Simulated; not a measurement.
# Relaxation around Pt on the Cd site in Na₂CdCl₄

Pt on the Cd site in Na₂CdCl₄, a crystal with space group Pbam: charge state −1, in a supercell of 42 atoms whose total spin moment was set to 1 μB. The atoms were relaxed with PBEsol.

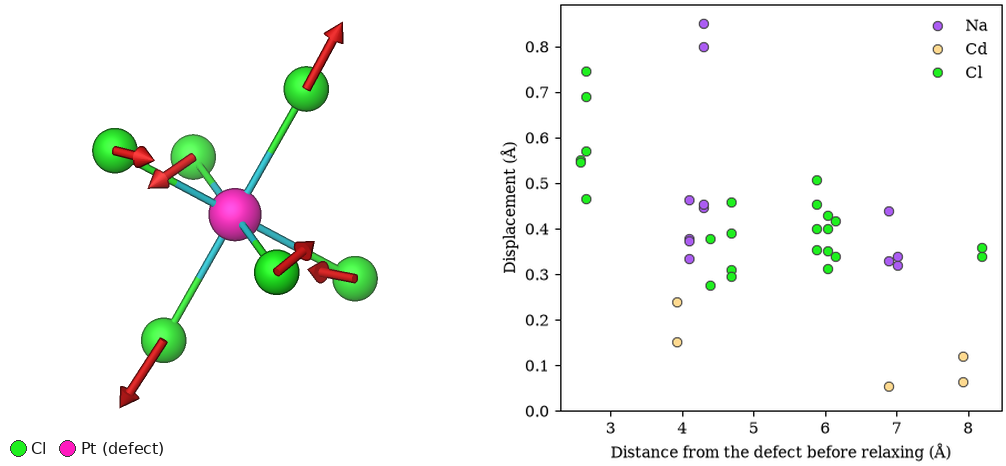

Left: the surroundings of the defect before relaxing, with arrows 2 times as long as the displacements. Right: how far each other atom moves.

The nearest neighbours of the Pt atom are six Cl. Some of them move toward it and others away: Cl from 2.57–2.65 Å to 2.37–3.37 Å. The largest displacement of another atom is 0.85 Å; beyond 3.5 Å, half the shortest distance between a defect and its periodic image, no atom moves by more than 0.86 Å.

Run time: 2.5 min on 4 threads of Arm Neoverse V2, shared host (relaxation of atoms, PBEsol, spin-polarised, Na12Cd5PtCl24, 42 atoms, charge -1, k-mesh 1×1×1, cutoff 420 eV).
